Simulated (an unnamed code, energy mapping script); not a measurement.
**EuO: energy mapping under PBEsol+U+J (6.9 eV, J 0.9 eV)**

Aim: the exchange couplings of EuO from the energies of a few collinear orders, and the ordering temperature that they give.

Method: PBEsol with U = 6.9 eV, J = 0.9 eV on Eu f, ortho-atomic projectors; plane waves, U on orthogonalised atomic orbitals unless named otherwise, collinear spin, no spin–orbit coupling, in the unnamed code.

**Measured values to reproduce.**

For EuO, rock salt (undoped EuO, earlier literature), “Growth of EuO single crystals at reduced temperatures” (2016, arxiv:1611.07465) quotes earlier work: ordering temperature (Curie temperature of pristine EuO) 69 K [literature value quoted for comparison].

This is a report of a sequence of runs, with most program output left out.

## (1) Set-up

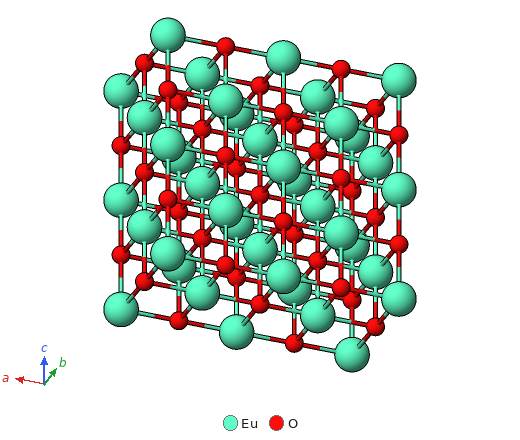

The starting structure, seen from a free direction (europium green, oxygen red). 2×1×2 cells are drawn. This picture shows the conventional cell, with its axes. Some periodic images of atoms are drawn too.

Coordinates:

```cif
data_structure
_symmetry_space_group_name_H-M 'P 1'
_symmetry_Int_Tables_number 1
_cell_length_a 3.6373
_cell_length_b 3.6373
_cell_length_c 3.6373
_cell_angle_alpha 60.000
_cell_angle_beta 60.000
_cell_angle_gamma 60.000
_cell_volume 34.03
loop_
_atom_site_label
_atom_site_type_symbol
_atom_site_fract_x
_atom_site_fract_y
_atom_site_fract_z
_atom_site_occupancy
Eu1 Eu 0.00000 0.00000 0.00000 1
O2 O 0.50000 0.50000 0.50000 1
```

With U and J typed apart the correction also acts on the shape of the shell and on Hund's coupling, which the single parameter U − J averages out.

## (2) Run 1 (parallel; cell A, 4 atoms)

Each cell gets its own parallel run on the same mesh, so that most of the mesh error cancels in the differences.

File input.yaml:

```yaml
crystal:
  lattice:
    - [0.0, -2.57195, -2.57195]
    - [-2.57195, 0.0, -2.57195]
    - [2.57195, 2.57195, -5.1439]
  atoms:
    - { symbol: Eu, position: [0.5, 0.5, 0.5], spin: 7.0 }
    - { symbol: Eu, position: [0.0, 0.0, 0.0], spin: 7.0 }
    - { symbol: O, position: [0.75, 0.75, 0.75] }
    - { symbol: O, position: [0.25, 0.25, 0.25] }
magnetization:
  spin_polarized: true
kpoints:
  mp_grid: { grid: [9, 9, 9] }
hamiltonian:
  xc: pbesol
  hubbard:
    sites:
      - { species: Eu, l: f, u: 6.9, j: 0.9 }
      - { site: 0, l: f, u: 6.9, j: 0.9, starting_ns: [{ spin: up, occupation_matrix: eu1_major }, { spin: down, occupation_matrix: eu1_minor }] }
      - { site: 1, l: f, u: 6.9, j: 0.9, starting_ns: [{ spin: up, occupation_matrix: eu1_major }, { spin: down, occupation_matrix: eu1_minor }] }
    projectors: ortho-atomic
    occupation_matrices:
      eu1_major:
        matrix:
          - [0.987, 0.0, 0.0, 0.0, 0.0, 0.0, 0.0]
          - [0.0, 0.991, 0.0, 0.0, 0.0, 0.003, 0.0]
          - [0.0, 0.0, 0.991, 0.0, 0.0, 0.0, -0.003]
          - [0.0, 0.0, 0.0, 0.993, 0.0, 0.0, 0.0]
          - [0.0, 0.0, 0.0, 0.0, 0.986, 0.0, 0.0]
          - [0.0, 0.003, 0.0, 0.0, 0.0, 0.989, 0.0]
          - [0.0, 0.0, -0.003, 0.0, 0.0, 0.0, 0.989]
      eu1_minor:
        matrix:
          - [0.005, 0.0, 0.0, 0.0, 0.0, 0.0, 0.0]
          - [0.0, 0.003, 0.0, 0.0, 0.0, -0.001, 0.0]
          - [0.0, 0.0, 0.003, 0.0, 0.0, 0.0, 0.001]
          - [0.0, 0.0, 0.0, 0.002, 0.0, 0.0, 0.0]
          - [0.0, 0.0, 0.0, 0.0, 0.001, 0.0, 0.0]
          - [0.0, -0.001, 0.0, 0.0, 0.0, 0.004, 0.0]
          - [0.0, 0.0, 0.001, 0.0, 0.0, 0.0, 0.004]
scf:
  occupations: { method: fermi_dirac, width: 0.05 }
output:
  eigenvalues: true
```

The run is started by

```sh
dft run input.yaml --threads 8 --pin off --max-ram 61440MiB --backend cuda --events-out ev --progress --plain --runs-dir out --max-vram 78GiB
```

It took 3.2 s on 1 × NVIDIA GB200 with 8 threads of Arm Neoverse V2, shared host; peak memory 1.3 GiB.

Spin moment in the sphere by atom:

| atom | spin moment in the sphere (μB) |
| --- | --- |
| Eu1 | 6.76 |
| Eu2 | 6.76 |
| O3 | -0.09 |
| O4 | -0.09 |

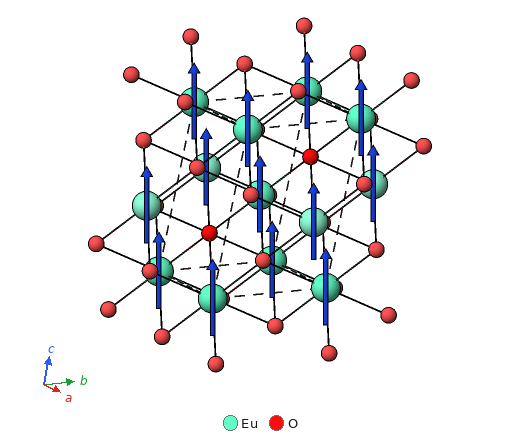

Spin moment in the sphere as arrows, the longest 6.76 μB. Up and down stand for the sign. Arrows give size and sign along the axis of quantisation, drawn up and down the page. Some periodic images of atoms are drawn too.

The run ends ferromagnetic.

## (3) Order 2: compensated +−, cell A of 4 atoms

This order reverses 6 of the 12 neighbours at 3.64 Å, 6 of the 6 neighbours at 5.14 Å and 12 of the 24 neighbours at 6.30 Å, counted for an average magnetic atom.

Edit input.yaml of step 2 so:

```diff
@@ -7,3 +7,3 @@
     - { symbol: Eu, position: [0.5, 0.5, 0.5], spin: 7.0 }
-    - { symbol: Eu, position: [0.0, 0.0, 0.0], spin: 7.0 }
+    - { symbol: Eu, position: [0.0, 0.0, 0.0], spin: -7.0 }
     - { symbol: O, position: [0.75, 0.75, 0.75] }
@@ -20,3 +20,3 @@
       - { site: 0, l: f, u: 6.9, j: 0.9, starting_ns: [{ spin: up, occupation_matrix: eu1_major }, { spin: down, occupation_matrix: eu1_minor }] }
-      - { site: 1, l: f, u: 6.9, j: 0.9, starting_ns: [{ spin: up, occupation_matrix: eu1_major }, { spin: down, occupation_matrix: eu1_minor }] }
+      - { site: 1, l: f, u: 6.9, j: 0.9, starting_ns: [{ spin: up, occupation_matrix: eu1_minor }, { spin: down, occupation_matrix: eu1_major }] }
     projectors: ortho-atomic
```

The job ended after 3 s (1 × NVIDIA GB200 with 8 threads; peak memory 1.3 GiB; 12 s of CPU time).

Spin moment in the sphere by atom:

| atom | spin moment in the sphere (μB) |
| --- | --- |
| Eu1 | 6.75 |
| Eu2 | -6.75 |
| O3 | 0.00 |
| O4 | 0.00 |

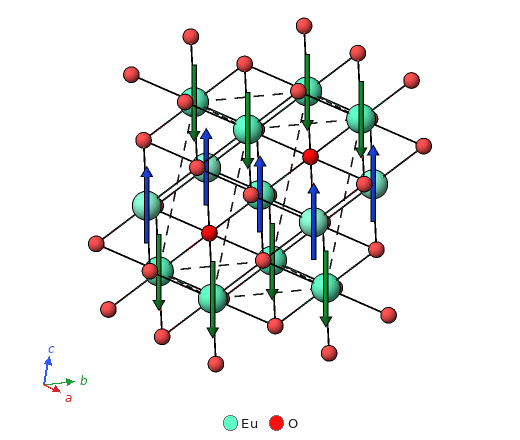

Spin moment in the sphere as arrows, the longest 6.75 μB. Up and down stand for the sign. Arrows give size and sign along the axis of quantisation, drawn up and down the page. The two directions have two colours. Some periodic images of atoms are drawn too.

The run ends antiferromagnetic, 22.63 meV a magnetic atom above the parallel order of its cell.

## (4) Run 3 (parallel; cell B, 4 atoms)

A new cell needs its own zero of energy.

This run holds the same structure in another cell (c 6.300 → 5.144 Å, α 73.2 → 90.0°, β 73.2 → 90.0°, γ 60.0 → 90.0°).

Edit input.yaml of step 3 so:

```diff
@@ -3,9 +3,9 @@
     - [0.0, -2.57195, -2.57195]
-    - [-2.57195, 0.0, -2.57195]
-    - [2.57195, 2.57195, -5.1439]
+    - [0.0, 2.57195, -2.57195]
+    - [5.1439, 0.0, 0.0]
   atoms:
     - { symbol: Eu, position: [0.5, 0.5, 0.5], spin: 7.0 }
-    - { symbol: Eu, position: [0.0, 0.0, 0.0], spin: -7.0 }
-    - { symbol: O, position: [0.75, 0.75, 0.75] }
-    - { symbol: O, position: [0.25, 0.25, 0.25] }
+    - { symbol: Eu, position: [0.0, 0.0, 0.0], spin: 7.0 }
+    - { symbol: O, position: [0.5, 0.5, 0.0] }
+    - { symbol: O, position: [0.0, 0.0, 0.5] }
 magnetization:
@@ -13,3 +13,3 @@
 kpoints:
-  mp_grid: { grid: [9, 9, 9] }
+  mp_grid: { grid: [8, 8, 6] }
 hamiltonian:
@@ -20,3 +20,3 @@
       - { site: 0, l: f, u: 6.9, j: 0.9, starting_ns: [{ spin: up, occupation_matrix: eu1_major }, { spin: down, occupation_matrix: eu1_minor }] }
-      - { site: 1, l: f, u: 6.9, j: 0.9, starting_ns: [{ spin: up, occupation_matrix: eu1_minor }, { spin: down, occupation_matrix: eu1_major }] }
+      - { site: 1, l: f, u: 6.9, j: 0.9, starting_ns: [{ spin: up, occupation_matrix: eu1_major }, { spin: down, occupation_matrix: eu1_minor }] }
     projectors: ortho-atomic
```

Elapsed: 1.9 s, on 1 × NVIDIA GB200 with 8 threads; peak memory 1.1 GiB.

The run ends ferromagnetic. For each magnetic atom its energy differs from the parallel run of the first cell by 0.23 meV, an error that one common reference would have brought in.

## (5) Run 4 (compensated +−; cell B, 4 atoms)

This order reverses 8 of the 12 neighbours at 3.64 Å, 0 of the 6 neighbours at 5.14 Å and 16 of the 24 neighbours at 6.30 Å, counted for an average magnetic atom.

Edit input.yaml of step 4 so:

```diff
@@ -7,3 +7,3 @@
     - { symbol: Eu, position: [0.5, 0.5, 0.5], spin: 7.0 }
-    - { symbol: Eu, position: [0.0, 0.0, 0.0], spin: 7.0 }
+    - { symbol: Eu, position: [0.0, 0.0, 0.0], spin: -7.0 }
     - { symbol: O, position: [0.5, 0.5, 0.0] }
@@ -20,3 +20,3 @@
       - { site: 0, l: f, u: 6.9, j: 0.9, starting_ns: [{ spin: up, occupation_matrix: eu1_major }, { spin: down, occupation_matrix: eu1_minor }] }
-      - { site: 1, l: f, u: 6.9, j: 0.9, starting_ns: [{ spin: up, occupation_matrix: eu1_major }, { spin: down, occupation_matrix: eu1_minor }] }
+      - { site: 1, l: f, u: 6.9, j: 0.9, starting_ns: [{ spin: up, occupation_matrix: eu1_minor }, { spin: down, occupation_matrix: eu1_major }] }
     projectors: ortho-atomic
```

The job ended after 1.8 s (1 × NVIDIA GB200 with 8 threads; peak memory 1.1 GiB).

The run ends antiferromagnetic, 23.75 meV a magnetic atom above the parallel order of its cell.

## (6) Run 5 (parallel; cell C, 6 atoms)

Edit input.yaml of step 5 so:

```diff
@@ -2,10 +2,12 @@
   lattice:
-    - [0.0, -2.57195, -2.57195]
+    - [0.0, 2.57195, 2.57195]
     - [0.0, 2.57195, -2.57195]
-    - [5.1439, 0.0, 0.0]
+    - [-7.71585, -2.57195, 0.0]
   atoms:
-    - { symbol: Eu, position: [0.5, 0.5, 0.5], spin: 7.0 }
-    - { symbol: Eu, position: [0.0, 0.0, 0.0], spin: -7.0 }
+    - { symbol: Eu, position: [0.0, 0.0, 0.0], spin: 7.0 }
+    - { symbol: Eu, position: [0.333333333, 0.333333333, 0.666666667], spin: 7.0 }
+    - { symbol: Eu, position: [0.666666667, 0.666666667, 0.333333333], spin: 7.0 }
+    - { symbol: O, position: [0.833333333, 0.833333333, 0.666666667] }
+    - { symbol: O, position: [0.166666667, 0.166666667, 0.333333333] }
     - { symbol: O, position: [0.5, 0.5, 0.0] }
-    - { symbol: O, position: [0.0, 0.0, 0.5] }
 magnetization:
@@ -13,3 +15,3 @@
 kpoints:
-  mp_grid: { grid: [8, 8, 6] }
+  mp_grid: { grid: [8, 8, 8] }
 hamiltonian:
@@ -20,3 +22,4 @@
       - { site: 0, l: f, u: 6.9, j: 0.9, starting_ns: [{ spin: up, occupation_matrix: eu1_major }, { spin: down, occupation_matrix: eu1_minor }] }
-      - { site: 1, l: f, u: 6.9, j: 0.9, starting_ns: [{ spin: up, occupation_matrix: eu1_minor }, { spin: down, occupation_matrix: eu1_major }] }
+      - { site: 1, l: f, u: 6.9, j: 0.9, starting_ns: [{ spin: up, occupation_matrix: eu1_major }, { spin: down, occupation_matrix: eu1_minor }] }
+      - { site: 2, l: f, u: 6.9, j: 0.9, starting_ns: [{ spin: up, occupation_matrix: eu1_major }, { spin: down, occupation_matrix: eu1_minor }] }
     projectors: ortho-atomic
```

Wall time 2.7 s (1 × NVIDIA GB200 with 8 threads); peak memory 1.3 GiB.

The run ends ferromagnetic. For each magnetic atom its energy differs from the parallel run of the first cell by 0.06 meV, an error that one common reference would have brought in.

## (7) Order 6: uncompensated ++−, cell C of 6 atoms

This order reverses 5.33 of the 12 neighbours at 3.64 Å, 1.33 of the 6 neighbours at 5.14 Å and 16 of the 24 neighbours at 6.30 Å, counted for an average magnetic atom.

Edit input.yaml of step 6 so:

```diff
@@ -8,3 +8,3 @@
     - { symbol: Eu, position: [0.333333333, 0.333333333, 0.666666667], spin: 7.0 }
-    - { symbol: Eu, position: [0.666666667, 0.666666667, 0.333333333], spin: 7.0 }
+    - { symbol: Eu, position: [0.666666667, 0.666666667, 0.333333333], spin: -7.0 }
     - { symbol: O, position: [0.833333333, 0.833333333, 0.666666667] }
@@ -23,3 +23,3 @@
       - { site: 1, l: f, u: 6.9, j: 0.9, starting_ns: [{ spin: up, occupation_matrix: eu1_major }, { spin: down, occupation_matrix: eu1_minor }] }
-      - { site: 2, l: f, u: 6.9, j: 0.9, starting_ns: [{ spin: up, occupation_matrix: eu1_major }, { spin: down, occupation_matrix: eu1_minor }] }
+      - { site: 2, l: f, u: 6.9, j: 0.9, starting_ns: [{ spin: up, occupation_matrix: eu1_minor }, { spin: down, occupation_matrix: eu1_major }] }
     projectors: ortho-atomic
```

It took 2.5 s on 1 × NVIDIA GB200 with 8 threads; peak memory 1.3 GiB.

The run ends ferrimagnetic, 17.07 meV a magnetic atom above the parallel order of its cell.

## (8) Run 7 (parallel; cell D, 6 atoms)

This run holds the same structure in another cell (b 3.637 → 5.144 Å, c 8.133 → 6.300 Å, α 102.9 → 114.1°, β 102.9 → 106.8°).

Edit input.yaml of step 7 so:

```diff
@@ -2,12 +2,12 @@
   lattice:
-    - [0.0, 2.57195, 2.57195]
-    - [0.0, 2.57195, -2.57195]
-    - [-7.71585, -2.57195, 0.0]
+    - [0.0, -2.57195, -2.57195]
+    - [-5.1439, 0.0, 0.0]
+    - [2.57195, 5.1439, -2.57195]
   atoms:
+    - { symbol: Eu, position: [0.666666667, 0.666666667, 0.333333333], spin: 7.0 }
+    - { symbol: Eu, position: [0.333333333, 0.333333333, 0.666666667], spin: 7.0 }
     - { symbol: Eu, position: [0.0, 0.0, 0.0], spin: 7.0 }
-    - { symbol: Eu, position: [0.333333333, 0.333333333, 0.666666667], spin: 7.0 }
-    - { symbol: Eu, position: [0.666666667, 0.666666667, 0.333333333], spin: -7.0 }
-    - { symbol: O, position: [0.833333333, 0.833333333, 0.666666667] }
-    - { symbol: O, position: [0.166666667, 0.166666667, 0.333333333] }
-    - { symbol: O, position: [0.5, 0.5, 0.0] }
+    - { symbol: O, position: [0.666666667, 0.166666667, 0.333333333] }
+    - { symbol: O, position: [0.333333333, 0.833333333, 0.666666667] }
+    - { symbol: O, position: [0.0, 0.5, 0.0] }
 magnetization:
@@ -23,3 +23,3 @@
       - { site: 1, l: f, u: 6.9, j: 0.9, starting_ns: [{ spin: up, occupation_matrix: eu1_major }, { spin: down, occupation_matrix: eu1_minor }] }
-      - { site: 2, l: f, u: 6.9, j: 0.9, starting_ns: [{ spin: up, occupation_matrix: eu1_minor }, { spin: down, occupation_matrix: eu1_major }] }
+      - { site: 2, l: f, u: 6.9, j: 0.9, starting_ns: [{ spin: up, occupation_matrix: eu1_major }, { spin: down, occupation_matrix: eu1_minor }] }
     projectors: ortho-atomic
```

The job ended after 4.3 s (1 × NVIDIA GB200 with 8 threads; peak memory 1.4 GiB; 15 s of CPU time).

The run ends ferromagnetic. For each magnetic atom its energy differs from the parallel run of the first cell by -0.04 meV, an error that one common reference would have brought in.

## (9) Uncompensated ++− start in cell D (6 atoms)

This order reverses 6.67 of the 12 neighbours at 3.64 Å, 2.67 of the 6 neighbours at 5.14 Å and 8 of the 24 neighbours at 6.30 Å, counted for an average magnetic atom.

Edit input.yaml of step 8 so:

```diff
@@ -8,3 +8,3 @@
     - { symbol: Eu, position: [0.333333333, 0.333333333, 0.666666667], spin: 7.0 }
-    - { symbol: Eu, position: [0.0, 0.0, 0.0], spin: 7.0 }
+    - { symbol: Eu, position: [0.0, 0.0, 0.0], spin: -7.0 }
     - { symbol: O, position: [0.666666667, 0.166666667, 0.333333333] }
@@ -23,3 +23,3 @@
       - { site: 1, l: f, u: 6.9, j: 0.9, starting_ns: [{ spin: up, occupation_matrix: eu1_major }, { spin: down, occupation_matrix: eu1_minor }] }
-      - { site: 2, l: f, u: 6.9, j: 0.9, starting_ns: [{ spin: up, occupation_matrix: eu1_major }, { spin: down, occupation_matrix: eu1_minor }] }
+      - { site: 2, l: f, u: 6.9, j: 0.9, starting_ns: [{ spin: up, occupation_matrix: eu1_minor }, { spin: down, occupation_matrix: eu1_major }] }
     projectors: ortho-atomic
```

The job ended after 3.8 s (1 × NVIDIA GB200 with 8 threads; peak memory 1.5 GiB).

The run ends ferrimagnetic, 22.07 meV a magnetic atom above the parallel order of its cell.

## (10) Run 9 (parallel; cell E, 6 atoms)

This run holds the same structure in another cell (b 5.144 → 3.637 Å, c 6.300 → 8.909 Å, α 114.1 → 90.0°, β 106.8 → 90.0°, γ 90.0 → 120.0°).

File input.yaml:

```yaml
crystal:
  lattice:
    - [0.0, 2.57195, 2.57195]
    - [-2.57195, 0.0, -2.57195]
    - [-5.1439, -5.1439, 5.1439]
  atoms:
    - { symbol: Eu, position: [0.0, 0.0, 0.0], spin: 7.0 }
    - { symbol: Eu, position: [0.333333333, 0.666666667, 0.666666667], spin: 7.0 }
    - { symbol: Eu, position: [0.666666667, 0.333333333, 0.333333333], spin: 7.0 }
    - { symbol: O, position: [0.666666667, 0.333333333, 0.833333333] }
    - { symbol: O, position: [0.0, 0.0, 0.5] }
    - { symbol: O, position: [0.333333333, 0.666666667, 0.166666667] }
magnetization:
  spin_polarized: true
kpoints:
  mp_grid: { grid: [9, 9, 3] }
hamiltonian:
  xc: pbesol
  hubbard:
    sites:
      - { species: Eu, l: f, u: 6.9, j: 0.9 }
      - { site: 0, l: f, u: 6.9, j: 0.9, starting_ns: [{ spin: up, occupation_matrix: eu1_major }, { spin: down, occupation_matrix: eu1_minor }] }
      - { site: 1, l: f, u: 6.9, j: 0.9, starting_ns: [{ spin: up, occupation_matrix: eu1_major }, { spin: down, occupation_matrix: eu1_minor }] }
      - { site: 2, l: f, u: 6.9, j: 0.9, starting_ns: [{ spin: up, occupation_matrix: eu1_major }, { spin: down, occupation_matrix: eu1_minor }] }
    projectors: ortho-atomic
    occupation_matrices:
      eu1_major:
        matrix:
          - [0.987, 0.0, 0.0, 0.0, 0.0, 0.0, 0.0]
          - [0.0, 0.991, 0.0, 0.0, 0.0, 0.003, 0.0]
          - [0.0, 0.0, 0.991, 0.0, 0.0, 0.0, -0.003]
          - [0.0, 0.0, 0.0, 0.993, 0.0, 0.0, 0.0]
          - [0.0, 0.0, 0.0, 0.0, 0.986, 0.0, 0.0]
          - [0.0, 0.003, 0.0, 0.0, 0.0, 0.989, 0.0]
          - [0.0, 0.0, -0.003, 0.0, 0.0, 0.0, 0.989]
      eu1_minor:
        matrix:
          - [0.005, 0.0, 0.0, 0.0, 0.0, 0.0, 0.0]
          - [0.0, 0.003, 0.0, 0.0, 0.0, -0.001, 0.0]
          - [0.0, 0.0, 0.003, 0.0, 0.0, 0.0, 0.001]
          - [0.0, 0.0, 0.0, 0.002, 0.0, 0.0, 0.0]
          - [0.0, 0.0, 0.0, 0.0, 0.001, 0.0, 0.0]
          - [0.0, -0.001, 0.0, 0.0, 0.0, 0.004, 0.0]
          - [0.0, 0.0, 0.001, 0.0, 0.0, 0.0, 0.004]
scf:
  occupations: { method: fermi_dirac, width: 0.05 }
output:
  eigenvalues: true
```

Wall time 2.2 s (1 × NVIDIA GB200 with 8 threads); peak memory 1.2 GiB.

The run ends ferromagnetic. For each magnetic atom its energy differs from the parallel run of the first cell by -0.08 meV, an error that one common reference would have brought in.

## (11) Order 10: uncompensated ++−, cell E of 6 atoms

This order reverses 4 of the 12 neighbours at 3.64 Å, 4 of the 6 neighbours at 5.14 Å and 12 of the 24 neighbours at 6.30 Å, counted for an average magnetic atom.

Edit input.yaml of step 10 so:

```diff
@@ -8,3 +8,3 @@
     - { symbol: Eu, position: [0.333333333, 0.666666667, 0.666666667], spin: 7.0 }
-    - { symbol: Eu, position: [0.666666667, 0.333333333, 0.333333333], spin: 7.0 }
+    - { symbol: Eu, position: [0.666666667, 0.333333333, 0.333333333], spin: -7.0 }
     - { symbol: O, position: [0.666666667, 0.333333333, 0.833333333] }
@@ -23,3 +23,3 @@
       - { site: 1, l: f, u: 6.9, j: 0.9, starting_ns: [{ spin: up, occupation_matrix: eu1_major }, { spin: down, occupation_matrix: eu1_minor }] }
-      - { site: 2, l: f, u: 6.9, j: 0.9, starting_ns: [{ spin: up, occupation_matrix: eu1_major }, { spin: down, occupation_matrix: eu1_minor }] }
+      - { site: 2, l: f, u: 6.9, j: 0.9, starting_ns: [{ spin: up, occupation_matrix: eu1_minor }, { spin: down, occupation_matrix: eu1_major }] }
     projectors: ortho-atomic
```

The job ended after 1.9 s (1 × NVIDIA GB200 with 8 threads; peak memory 1.2 GiB).

The run ends ferrimagnetic, 15.54 meV a magnetic atom above the parallel order of its cell.

[end of part 1 of 2]

[Logs and program files are shortened in this print: banners, set-up blocks, solver, clock and traceback lines can be left out without a mark of their own.]

[Logs are printed without paths, hosts, clocks, repeated set-up lines and the standing remarks that a program may print on its own settings, such as how far it seeks lower states.]

[Hosts, paths, dates, database ids (printed as entryN), source tags and the programs' standing remarks are cut or masked in the printed files.]

[Where a cell is said to come from a database of computed structures, the database is the Materials Project.]
